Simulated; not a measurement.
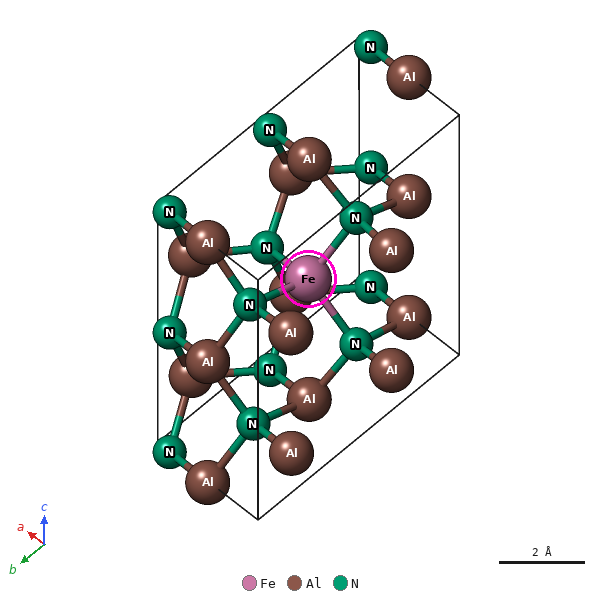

We look at a ball-and-stick model of the crystal from a general direction. The parallelepiped is the supercell. The host is AlN, in a cell of 16 sites, and the cell carries a charge of -1. A ring marks the defect's site.

**Which defect is modelled here, and what are its neighbours?**

Iron on an aluminium site (a substitutional impurity). It is bonded to four N in a tetrahedral arrangement at about 2.0 Å.

Results below were computed with an electronic-structure code, DFT PBE, scalar-relativistic, plane waves, PAW; the settings were plane waves up to 420 eV, a 2×2×2 grid in reciprocal space, Gaussian smearing of 0.01 eV, collinear spins.

**Is the defect magnetic?**

Yes, a net moment of 4.0 μB per cell in this solution, though bands are partly filled on the k-mesh, so it needn't be a moment of the defect.

The atoms were relaxed in the host's cell with DFT PBE, scalar-relativistic, plane waves, PAW.

Run time: the PBE relaxation behind this (16 atoms in its input) needed 25 s (wall time) on 4 threads of Intel Xeon at 2.7 GHz, with a peak memory of 0.7 GiB. The machine was shared, so the time is rough. The program was a development build.
